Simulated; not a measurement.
## AlP (F-43m): energy less the reference against strain, fitted and tested on a withheld row

The database entry behind the starting cell differs from later determinations by our own check (0.1 to 0.3 % short, probably kX units), so it need not match the best structure at ambient conditions.

System: AlP (F-43m), 1 Al and 1 P in the cell. From the study “AlP (F-43m) under uniaxial strain along [110]”.

Method: DFT PBE, scalar-relativistic, plane waves, PAW; PAW set soft_1. Settings shared by all rows: cutoff 420 eV. Only the zone centre was solved, so an instability at another wavevector cannot show here.

Stress is positive in compression; energies are extrapolated to zero smearing, and E0 is that at rest; the edges not held and the atoms are relaxed in each cell.

The table, with one value held back:

| strain (%) | energy less the reference (meV/atom) |
| --- | --- |
| -4 | ? |
| -3 | 7.65 |
| -2 | 3.35 |
| -1 | 0.83 |
| 0 | 0.00 |
| 1 | 0.79 |
| 2 | 3.12 |
| 3 | 6.91 |
| 4 | 12.09 |

Q: Choose a law, fit it, and give the withheld energy less the reference (strain = -4 %).

**Law.** Counted from rest, the energy starts with the square of the strain, and a cubic term holds the first anharmonic part. In symbols, E = c2 x² + c3 x³, x in %, with energy less the reference in meV/atom.

**Fit.** Least squares on 7 rows gives c2 = 0.80936 and c3 = -0.013527.

| strain (%) | computed | fit | computed − fit |
| --- | --- | --- | --- |
| -3 | 7.65 | 7.649 | 0.001 |
| -2 | 3.35 | 3.346 | 0.004 |
| -1 | 0.83 | 0.823 | 0.007 |
| 1 | 0.79 | 0.796 | -0.006 |
| 2 | 3.12 | 3.129 | -0.009 |
| 3 | 6.91 | 6.919 | -0.009 |
| 4 | 12.09 | 12.084 | 0.006 |

The cubic term is negative, so stretching costs less than compression of the same size.

**Prediction.** At strain = -4 % the law predicts 13.815 meV/atom. The computed value is 13.82 meV/atom, within one unit of its last digit of the prediction. The row lies beyond the fitted rows, so this is an extrapolation. The miss is of the size of the rounding of the printed values.

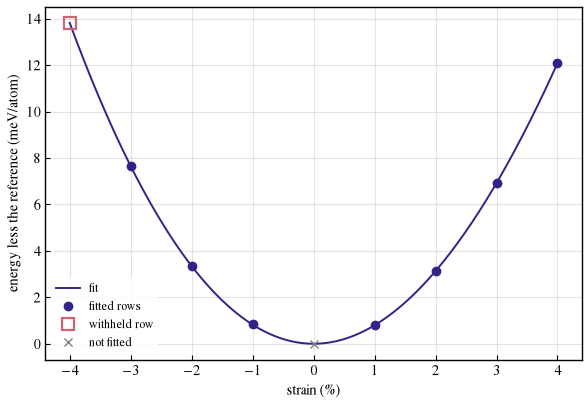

The rows, the fitted law and the withheld row.

Wall times in the study that this comes from, which may hold more runs than are used here (PBE, AlP, 2 atoms, cutoff 420 eV), all on 4 threads of Arm Neoverse V2, shared host:

| run | k-mesh | runs | wall time |
| --- | --- | --- | --- |
| cell relaxation | 8×8×8 | 1 | 1.5 s |
| cell relaxation | 12×12×12 | 9 | 1.5 to 12 s each |
| DFPT phonons | 12×12×12 | 9 | 12 to 14 s each |

[Hosts, paths, dates, database ids (printed as entryN), source tags and the programs' standing remarks are cut or masked in the printed files.]
